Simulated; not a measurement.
# Cu6H: the cost of one run

Computed with an electronic-structure code (DFT PBE, scalar-relativistic, plane waves, PAW, unless a step's input says otherwise).

14 further runs of the same task are left out: 14 set aside as unsound or not needed.

## Step 1: Starting point

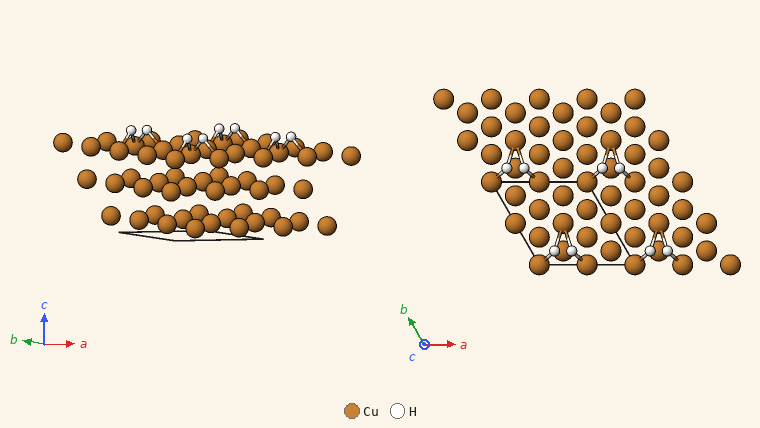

The starting structure, seen from the side (left, normal up) and from above (right) (copper orange, hydrogen white; 2×2 surface cells, with atoms on the cell's edges repeated; the outline under the slab is one cell, and the vacuum is left out).

As a file:

```
Cu H
1.0
     5.13324    0.00000    0.00000
    -2.56662    4.44552    0.00000
     0.00000    0.00000   22.12363
Cu H
12 2
Direct
  0.33333 0.16667 0.18080
  0.33333 0.66667 0.18080
  0.83333 0.16667 0.18080
  0.83333 0.66667 0.18080
  0.16667 0.33333 0.27399
  0.16667 0.83333 0.27399
  0.66667 0.33333 0.27399
  0.66667 0.83333 0.27399
  0.00000 0.00000 0.36719
  0.00000 0.50000 0.36719
  0.50000 0.00000 0.36719
  0.50000 0.50000 0.36719
  0.24382 0.16667 0.41646
  0.42285 0.16667 0.41646
```

This is the geometry of the first run shown, built on a cell relaxed beforehand with the same method.

## Step 2: The scan

Atoms count from 1 in the order of the input.

H2 lies flat over one site of a rigid substrate while its bond length and height are varied.

- distance H13-H14: 8 values from 0.650 to 2.650 Å
- height of the H2 axis above the plane of Cu9: 9 values from 0.45 to 3.60 Å

Nothing else is relaxed. Points are written as (first, second).

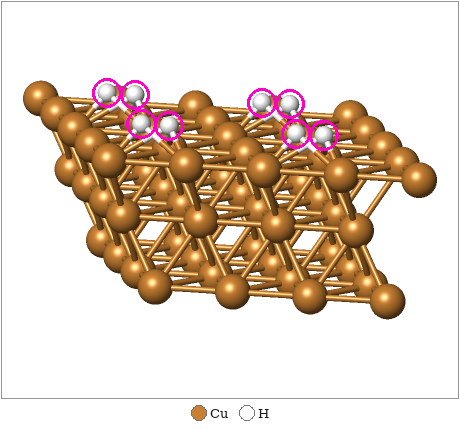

The geometry at (0.919 Å, 1.09 Å). Rings mark the moved atoms.

## Step 3: Point (0.919 Å, 1.09 Å)

The cell repeats along c, and a dipole correction in the vacuum removes the field between the copies.

Input file input.yaml:

```yaml
crystal:
  lattice:
    - [5.1332392708, 0.0, 0.0]
    - [-2.5666196354, 4.4455156122, 0.0]
    - [0.0, 0.0, 22.123628185]
  atoms:
    - { symbol: Cu, position: [0.3333333333, 0.1666666667, 0.1808021707] }
    - { symbol: Cu, position: [0.3333333333, 0.6666666667, 0.1808021707] }
    - { symbol: Cu, position: [0.8333333333, 0.1666666667, 0.1808021707] }
    - { symbol: Cu, position: [0.8333333333, 0.6666666667, 0.1808021707] }
    - { symbol: Cu, position: [0.1666666667, 0.3333333333, 0.2739941019] }
    - { symbol: Cu, position: [0.1666666667, 0.8333333333, 0.2739941019] }
    - { symbol: Cu, position: [0.6666666667, 0.3333333333, 0.2739941019] }
    - { symbol: Cu, position: [0.6666666667, 0.8333333333, 0.2739941019] }
    - { symbol: Cu, position: [0.0, 0.0, 0.3671924025] }
    - { symbol: Cu, position: [0.0, 0.5, 0.3671924025] }
    - { symbol: Cu, position: [0.5, 0.0, 0.3671924025] }
    - { symbol: Cu, position: [0.5, 0.5, 0.3671924025] }
    - { symbol: H, position: [0.2438187061, 0.1666666667, 0.416460994] }
    - { symbol: H, position: [0.4228479606, 0.1666666667, 0.416460994] }
basis:
  ecutwfc: 420
kpoints:
  mp_grid: { grid: [6, 6, 1] }
hamiltonian:
  xc: pbe
scf:
  occupations: { method: gaussian, width: 0.1 }
output:
  forces: true
  eigenvalues: true
  write_density: true
  write_potential: true
  elf: true
  volumetric_format: npy
efield:
  axis: 3
  dipole_correction: true
  ramp_width: 0.04
```

The run is started by

```console
$ dft run input.yaml --threads 4 --pin off --max-ram 12288MiB --backend cpu --events-out ev --progress --plain --runs-dir out
```

What time and memory should one allow on 4 threads of INTEL XEON PLATINUM 8581C at 2.30GHz (Emerald Rapids), shared host?

About 19 s, with a peak of 1.9 GiB.
